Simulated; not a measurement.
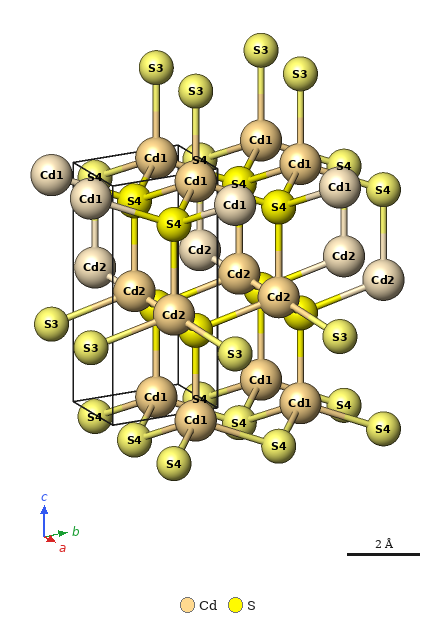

The structure as given in the input (ball-and-stick view of the cell of the calculation, repeated 2 × 2 × 1, seen slightly off an axis; neighbours outside the cell are drawn fainter; atoms are numbered from 1 in the order of the input). An atom can appear more than once, as a periodic image. Near neighbours in the periodic cell (some may lie outside the picture): Cd has 4 S at 2.57 Å; S has 4 Cd at 2.57 Å.

CdS: single-point calculation

System: CdS (P6₃mc, 4 atoms in the cell).
Method: DFT, r2SCAN, plane waves, PAW, no spin polarisation.

The structure derives from an entry of the Crystallography Open Database. Figures and captions count atoms from 1; the log counts them from 0 in places.

Input file:
```yaml
crystal:
  lattice:
    - [4.197029873288, 2.886754068491e-11, 0.0]
    - [-2.098514936669, 3.634734490696, 0.0]
    - [0.0, 0.0, 6.8278775522]
  atoms:
    - { symbol: Cd, position: [0.3333333333333, 0.6666666666667, 0.0041671622] }
    - { symbol: Cd, position: [0.6666666666667, 0.3333333333333, 0.5041671622] }
    - { symbol: S, position: [0.3333333333333, 0.6666666666667, 0.3808328378] }
    - { symbol: S, position: [0.6666666666667, 0.3333333333333, 0.8808328378] }
basis:
  ecutwfc: 420
  ecutrho_ratio: 4
kpoints:
  mp_grid: { grid: [10, 10, 6], shift: [0.5, 0.5, 0.5] }
hamiltonian:
  xc: r2scan
scf:
  occupations: { method: gaussian, width: 0.05 }
output:
  forces: true
  stress: true
  write_density: true
  write_potential: true
  elf: true
  volumetric_format: npy
```

Run as:
```bash
dft run input.yaml --threads 4 --pin off --max-ram 7168MiB --backend cpu --events-out ev --progress --plain --runs-dir out
```

Log:
```
Warning: basis.ecutwfc = 420 eV is below the records' recommended 500 eV, and the density's cutoff is lower with it unless basis.ecutrho_ratio is high enough to keep the records' density cutoff: compare with a run at a higher cutoff
Warning: basis.ecutrho_ratio = 4 (ecutrho = 1680 eV) is below the records' recommended 2000 eV
Warning: crystal.symmetry: narrowed to the stabiliser of the k-point mesh — unitary ops 12 → 4; excluded 8 operations that carry a point of the 10×10×6 mesh (shift [0.5, 0.5, 0.5]) off the mesh (the run samples exactly the mesh kpoints.mp_grid names, as under crystal.symmetry.detect: false, and its converged state has the mesh's symmetry, not the crystal's; ε∞, the Born charges and the force constants of a linear response (`dielectric:` by the response, `phonons.method: dfpt`) are averaged over those of the crystal's operations that the state keeps within a tolerance, where `mesh_tensors`, `unaveraged_element` or `gamma_mean_max_change_ev_ang2` stands beside them; a row that `dielectric.field_direction` solves alone is averaged likewise, with nothing beside; a Γ-centred mesh of equal divisions is mapped onto itself by every operation and keeps the whole group, as does a half-shifted one under kpoints.further_shifts: images)
Engine: dft, x86_64-unknown-linux-gnu
Pseudopotentials: kind: paw
Pseudopotential: Cd, paw, valence charge 20, recommended cutoff 500 eV (meta_gga), Cd.paw
Pseudopotential: S, paw, valence charge 6, recommended cutoff 500 eV (meta_gga), S.paw
Functional definition: r2SCAN
  parameter k0 = 0.174
  parameter k1 = 0.065
  parameter a1 = 4.9479
  exchange = r2scan_x(k0 = k0, k1 = k1, a1 = a1)
  correlation = r2scan_c
Crystal: 4 atoms, lattice volume = 104.160 Å³
Basis set: ecut = 420 eV, 1985 PW (Γ), exchange–correlation on 120×120×192 points (64 copies of the dense FFT grid, shifted against one another)
Bands: 32, of which v1, the nominal top of the filled ones, is band 26 counted from 1 (25 counted from 0)
Symmetry: 4 space group operations
k-points: 90 of 600 (time reversal used)
Non-local potential: Cd, projectors of the file, l = 0: 3, l = 1: 2, l = 2: 2, l = 3: 1
Non-local potential: S, projectors of the file, l = 0: 2, l = 1: 2, l = 2: 2
PAW form: soft (Blöchl's): semilocal exchange-correlation on the pseudo side does not see the compensation charge
PAW frozen core: Cd, regenerated for the run's functional (the file was generated under x = pbe(κ = 0.804, μ = 0.2195149727645171), c = pbe(β = 0.06672455060314922))
PAW frozen core: S, regenerated for the run's functional (the file was generated under x = pbe(κ = 0.804, μ = 0.2195149727645171), c = pbe(β = 0.06672455060314922))
PAW one-centre angular grid: Cd, 590 points (default); XC on 160 Gauss nodes
PAW one-centre angular grid: S, 302 points (default); XC on 160 Gauss nodes
Initial density: superposition of atomic densities (neutral atoms: chi_scale 0, normalization atom), corrected by the library's trained network
Initial wavefunctions: pseudopotential atomic-orbital guess
Functional: x = r2scan, c = r2scan; τ floored in thin density (d = 2e-4 eV/Å³)
SCF iter   1: F=—  HF=-18351.185425 eV  |F-HF|=—  |Δ(HF+E_count)|=         —  Δρ=5.59e-3  dr2=1.86e-2  dr2_τ=3.28e-2  ethr=1.77e-3  ⟨swp⟩=6.2  Hψ=11610  notcnv=0
preconditioner: auto → Resta (q_TF=auto, 2.430 Å⁻¹)  ε∞=4.2  [insulator: Δε(μ)=1.861 eV  Ē_g=12.172 eV  σ=0.050 eV  W_gap=1.00  n_scr=22 (ndim 8)  ℏωp=21.8 eV  f_vac=0.141  D(μ)=0.00/eV (n_scr^D=0)  ε∞_Penn≈4.2]
SCF iter   2: F=—  HF=-18351.205101 eV  |F-HF|=—  |Δ(HF+E_count)|=   1.97e-2  Δρ=3.13e-3  dr2=4.75e-3  dr2_τ=8.22e-4  ethr=3.58e-5  ⟨swp⟩=2.8  Hψ=6124  notcnv=0  defer=165
SCF iter   3: F=—  HF=-18351.207227 eV  |F-HF|=—  |Δ(HF+E_count)|=   2.13e-3  Δρ=7.40e-4  dr2=4.25e-4  dr2_τ=2.18e-5  ethr=9.14e-6  ⟨swp⟩=1.2  Hψ=2730  notcnv=0  defer=165
SCF iter   4: F=—  HF=-18351.207421 eV  |F-HF|=—  |Δ(HF+E_count)|=   1.94e-4  Δρ=1.38e-4  dr2=2.09e-5  dr2_τ=1.30e-6  ethr=8.17e-7  ⟨swp⟩=3.0  Hψ=5039  notcnv=0  defer=165
SCF iter   5: F=—  HF=-18351.207460 eV  |F-HF|=—  |Δ(HF+E_count)|=   3.95e-5  Δρ=4.56e-5  dr2=2.40e-6  dr2_τ=8.54e-8  ethr=4.02e-8  ⟨swp⟩=2.0  Hψ=4155  notcnv=0  defer=165
SCF iter   6: F=—  HF=-18351.207462 eV  |F-HF|=—  |Δ(HF+E_count)|=   1.62e-6  Δρ=8.46e-6  dr2=1.10e-7  dr2_τ=4.28e-9  ethr=4.62e-9  ⟨swp⟩=2.1  Hψ=4389  notcnv=0  defer=165
SCF iter   7: F=-18351.207462 eV  HF=-18351.207462 eV  |F-HF|=2.43e-9  |Δ(HF+E_count)|=   7.18e-8  Δρ=1.75e-6  dr2=3.73e-9  dr2_τ=4.60e-10  ethr=1.92e-10  ⟨swp⟩=12.4  Hψ=18857  notcnv=0
SCF 1 converged in 7 iterations: F = -18351.207462 eV  dr2 = 3.73e-9
  greatest PAW one-centre occupation: 1.001 electrons in one spin orbital (limit 2), on the Cd atom at site 1 (counted from 0), in its partial waves of l = 1
```

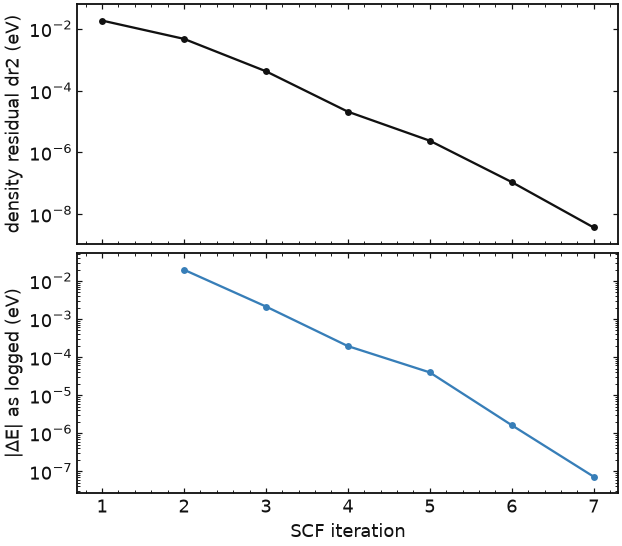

Convergence of the self-consistent field: density residual dr2 and size of the energy change against the SCF iteration. The residual falls at every step.

```
SCF converged after 7 iterations
Free energy (F): -18351.207462 eV
Harris-Foulkes:  -18351.207462 eV  (|F-HF|=2.43e-9)
Internal energy: -18351.207462 eV  (E = F + TS)
E sigma→0 (E₀):  -18351.207462 eV
Fermi energy:    6.884102 eV
--- Per-component energies (eV) ---
  E_band       = -1096.473748
  E_kinetic    = 1221.589330
  E_local      = -8182.491906  (includes V_loc(G=0)·N_el)
  E_nonlocal   = 127.094348
  E_hartree    = 3753.519544
  E_xc         = -518.970560
  E_vxc        = -679.052291  (∫ρ·V_xc dr)
  E_paw        = -9432.261103  (= ΣΔE_a)
  E_vpaw       = -1134.050765  (= ΣTr[D̂ρ^β])
  E_aug_tail   = 0.000030  (compensation charges beyond the density's cutoff)
  E_vtau       = 43.395339  (kinetic-family band-sum trace: ∫τ·v_τ [+ j·A + Jᵃ·Aᵃ] dr)
  E_ewald      = -5318.338070
  E_core_change = -1.349075  (= ΣΔE_core)
  E_smearing   = -0.000000  (= −TS)
  E_closure    = 0.000000  (closes the sum)
  Σ components = -18351.207462   (vs F -18351.207462, Δ=0.00e0)
--- Forces (eV/Å), atoms counted from 1 ---
  atom   1  Cd     0.00000204    -0.00000118    -0.00181410
  atom   2  Cd    -0.00000204     0.00000118    -0.00181410
  atom   3  S      0.00000079    -0.00000046     0.00182079
  atom   4  S     -0.00000079     0.00000046     0.00182079
  max |Σ_I F_I| component: 1.34e-5 eV/Å
--- Stress (GPa, compression-positive) ---
       -1.409280       0.000131       0.000000
        0.000131      -1.409128       0.000000
        0.000000       0.000000      -1.463992
  P = ⅓ Tr σ = -1.4275 GPa (-14.275 kbar)
--- Band table (eV; the first three rows and the last of 90) ---
  k-point 0: bands = ["-98.0136", "-98.0136", "-58.1813", "-58.1809", "-58.1809", "-58.1808", "-58.1808", "-58.1808", "-6.5666", "-6.2019", "-1.8323", "-1.8255", "-1.8119", "-1.7474", "-1.7446", "-1.4542", "-1.4500", "-1.3843", "-1.3715", "-1.0668", "1.9530", "4.9924", "5.1766", "5.4657", "5.8595", "5.9050", "8.0590", "9.4736", "12.6644", "13.0625", "13.3174", "13.6204"]
  k-point 1: bands = ["-98.0136", "-98.0136", "-58.1813", "-58.1809", "-58.1809", "-58.1809", "-58.1808", "-58.1808", "-6.5163", "-6.2487", "-1.8174", "-1.8169", "-1.7769", "-1.7600", "-1.7569", "-1.4400", "-1.4381", "-1.4038", "-1.3802", "-1.2478", "2.4260", "4.8535", "5.0937", "5.2806", "5.7158", "5.8030", "8.6335", "9.5301", "12.5406", "12.9527", "13.0451", "13.2014"]
  k-point 2: bands = ["-98.0136", "-98.0136", "-58.1811", "-58.1810", "-58.1809", "-58.1809", "-58.1809", "-58.1809", "-6.4298", "-6.3317", "-1.8006", "-1.8005", "-1.7799", "-1.7790", "-1.6786", "-1.5182", "-1.4175", "-1.4158", "-1.3966", "-1.3807", "3.1763", "4.0302", "5.2766", "5.4346", "5.5075", "5.6314", "9.2483", "9.5354", "12.2662", "12.4345", "13.1960", "13.3146"]
  k-point 89: bands = ["-98.0136", "-98.0136", "-58.1813", "-58.1813", "-58.1810", "-58.1810", "-58.1810", "-58.1810", "-6.1698", "-6.1348", "-1.7275", "-1.6868", "-1.6683", "-1.6249", "-1.4927", "-1.4658", "-1.3810", "-1.3684", "-1.0900", "-1.0316", "2.0335", "2.2036", "4.4856", "4.6020", "4.8705", "4.8918", "9.6951", "10.0573", "11.6739", "11.8956", "14.0210", "14.3327"]
```

File rho_z.tsv:
```
# z_ang	rho[e/angstrom^3]
# format = dft-planar-average/11
# lattice	4.197029873	0.000000000	0.000000000
# lattice	-2.098514937	3.634734491	0.000000000
# lattice	0.000000000	0.000000000	6.827877552
# sites	4
# site	48	-0.000000000	2.423156327	0.028452873
# site	48	2.098514937	1.211578164	3.442391649
# site	16	-0.000000000	2.423156327	2.600279984
# site	16	2.098514937	1.211578164	6.014218760
0.000000	1.476022e0
0.142247	1.373955e0
0.284495	1.101340e0
0.426742	7.612402e-1
0.568990	4.596624e-1
0.711237	2.533870e-1
0.853485	1.410791e-1
0.995732	9.038042e-2
1.137980	7.130963e-2
1.280227	6.878928e-2
1.422474	7.727894e-2
1.564722	9.533599e-2
1.706969	1.232725e-1
1.849217	1.602704e-1
1.991464	2.018037e-1
2.133712	2.405296e-1
2.275959	2.722833e-1
2.418207	3.025261e-1
2.560454	3.478470e-1
2.702702	4.350622e-1
2.844949	5.940552e-1
2.987196	8.357037e-1
3.129444	1.124836e0
3.271691	1.373610e0
3.413939	1.476022e0
3.556186	1.373955e0
3.698434	1.101340e0
3.840681	7.612402e-1
3.982929	4.596624e-1
4.125176	2.533870e-1
4.267423	1.410791e-1
4.409671	9.038042e-2
4.551918	7.130963e-2
4.694166	6.878928e-2
4.836413	7.727894e-2
4.978661	9.533599e-2
5.120908	1.232725e-1
5.263156	1.602704e-1
5.405403	2.018037e-1
5.547651	2.405296e-1
5.689898	2.722833e-1
5.832145	3.025261e-1
5.974393	3.478470e-1
6.116640	4.350622e-1
6.258888	5.940552e-1
6.401135	8.357037e-1
6.543383	1.124836e0
6.685630	1.373610e0
```

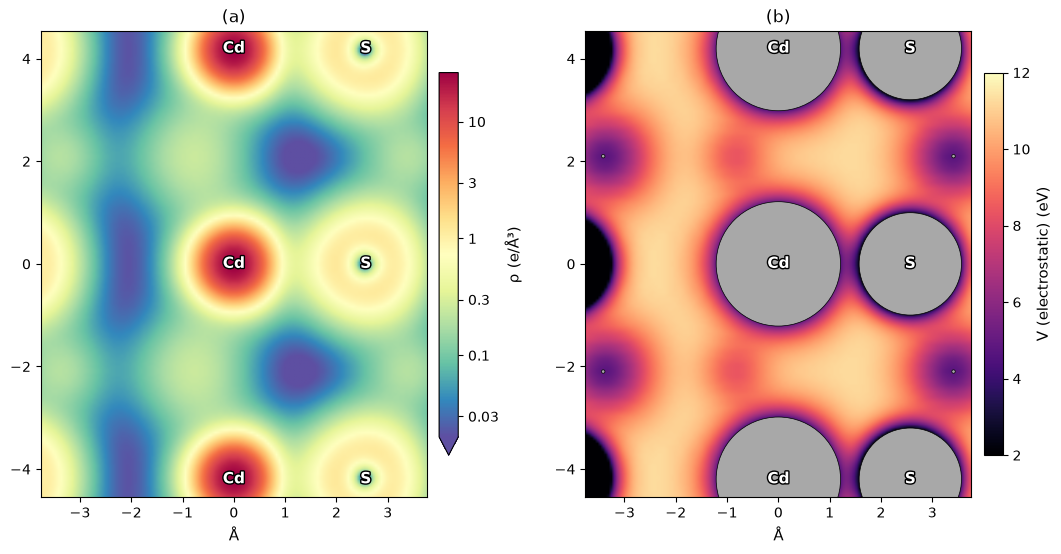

(a) valence charge density (pseudo); (b) electrostatic potential (local pseudopotential plus Hartree) felt by an electron on the (11̄0) plane of the conventional cell. Grey discs, where drawn, cover atomic cores. Atoms in the plane: Cd and S. Cd–S (2.57 Å): ρ at the midpoint is about 0.39 e/Å³. Away from the nuclei the density in this plane falls to 0.02 e/Å³ at its lowest. Outside the cores the potential energy rises away from the atoms and is highest about 1.8 Å from the nearest atoms; outside the discs it spans about 9 eV, and its zero is arbitrary. Core electrons are frozen (PAW), so the fields are smoothed inside the atomic spheres.

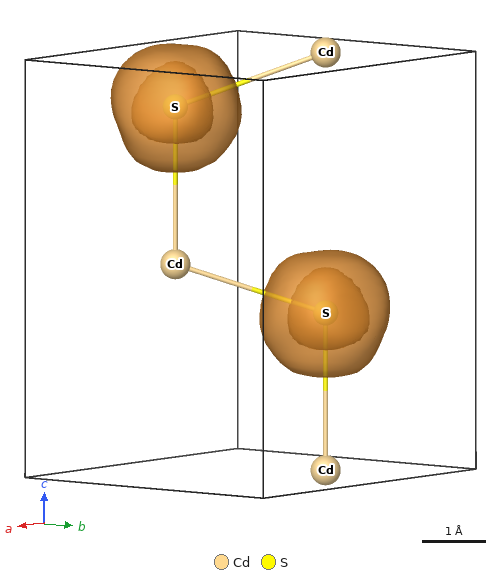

Isosurface of the ELF at 0.8 (orange), seen at an oblique angle. Core shells and regions of very low density are left out. Sticks mark near contacts. The outline is the cell set on symmetry axes. Along the contacts the grid gives the following. Cd–S (2.57 Å): the ELF is about 0.35 at the midpoint.

Summary:

- outcome: converged
- space group (tolerance 0.01 Å): P6₃mc (186)
- electrons treated: 52
- free energy: −18351.2075 eV
- Fermi energy: 6.884 eV
- gap on the k-point mesh: 1.88 eV
- pressure: −1.43 GPa
- largest force (length of the vector): 0.002 eV/Å
- hardware: 4 threads of AMD EPYC (Zen 3), 32 GiB of memory available, shared host
- wall time: 12 s (CPU time 45 s)
- peak memory: 0.68 GiB

Notes:

Settings chosen away from the usual ones: hamiltonian.xc = "r2scan", kpoints.mp_grid.shift = [0.5, 0.5, 0.5]. Warnings of the run: the cutoff is below the recommended one; the k-point mesh lowers the symmetry that the run can use.
